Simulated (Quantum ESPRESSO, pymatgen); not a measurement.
# Which functional gets the lattice constants of SiO₂ right?

SiO₂ in the trigonal space group P3₁21, a = 4.902 Å and c = 5.399 Å, as measured (Mineralogical Magazine 65, 489 (2001)). The cell and the atoms were relaxed at zero pressure with six functionals in Quantum ESPRESSO.

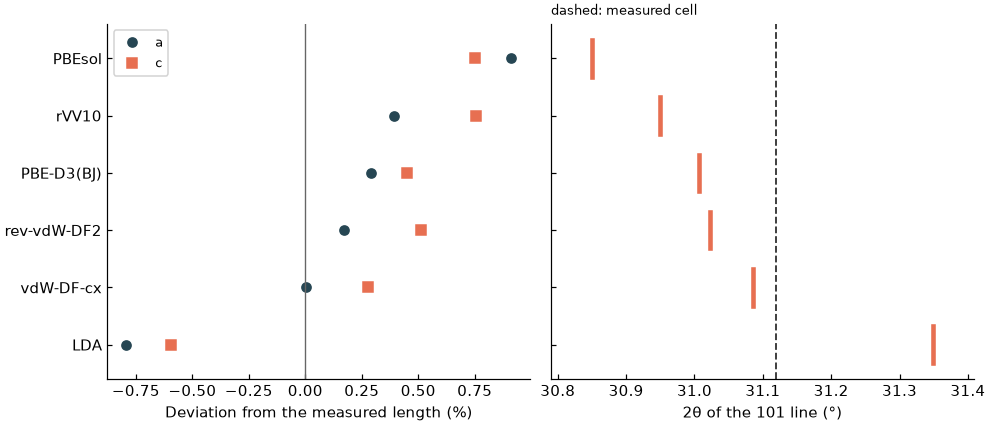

vdW-DF-cx comes closest to the measured volume (+0.3 %); LDA gives the smallest cell (−2.2 %) and PBEsol the largest (+2.6 %). In a powder pattern that matters: with Co Kα radiation (1.7903 Å) the (101) line stands at 31.12° for the measured cell and between 30.85° and 31.35° for the computed ones. The computed cells leave out thermal expansion and zero-point motion, which usually make a real cell slightly larger; the temperature of the measurement isn't recorded.

| functional | a (Å) | c (Å) | volume (%) |
| --- | --- | --- | --- |
| measured | 4.902 | 5.399 |  |
| LDA | 4.863 | 5.367 | −2.2 |
| vdW-DF-cx | 4.902 | 5.414 | +0.3 |
| rev-vdW-DF2 | 4.910 | 5.426 | +0.9 |
| PBE-D3(BJ) | 4.916 | 5.423 | +1.0 |
| rVV10 | 4.921 | 5.440 | +1.6 |
| PBEsol | 4.947 | 5.439 | +2.6 |

Run times and hardware (SiO2), on shared hosts:

| program | run | level | atoms | k-mesh | cutoff | hardware | wall time |
| --- | --- | --- | --- | --- | --- | --- | --- |
| pymatgen | X-ray powder pattern | – | – | – | – | 8 threads of Arm Neoverse V1 | 2 s |
| Quantum ESPRESSO's pw.x | cell relaxation | PBEsol | 9 | 6×6×5 | 544.2 eV | 8 MPI ranks of Arm Neoverse V1 | 2.3 min |
| Quantum ESPRESSO's pw.x | cell relaxation | LDA | 9 | 6×6×5 | 544.2 eV | 8 MPI ranks of Arm Neoverse V1 | 2.3 min |
| Quantum ESPRESSO's pw.x | cell relaxation | PBE-D3(BJ) | 9 | 6×6×5 | 544.2 eV | 8 MPI ranks of Arm Neoverse V1 | 2.3 min |
| Quantum ESPRESSO's pw.x | cell relaxation | vdW-DF-cx | 9 | 6×6×5 | 544.2 eV | 8 MPI ranks of Arm Neoverse V1 | 3.7 min |
| Quantum ESPRESSO's pw.x | cell relaxation | rVV10 | 9 | 6×6×5 | 544.2 eV | 8 MPI ranks of Arm Neoverse V1 | 3.1 min |
| Quantum ESPRESSO's pw.x | cell relaxation | rev-vdW-DF2 | 9 | 6×6×5 | 544.2 eV | 8 MPI ranks of Arm Neoverse V1 | 3 min |

[This study's Quantum ESPRESSO runs used version 7.5.]
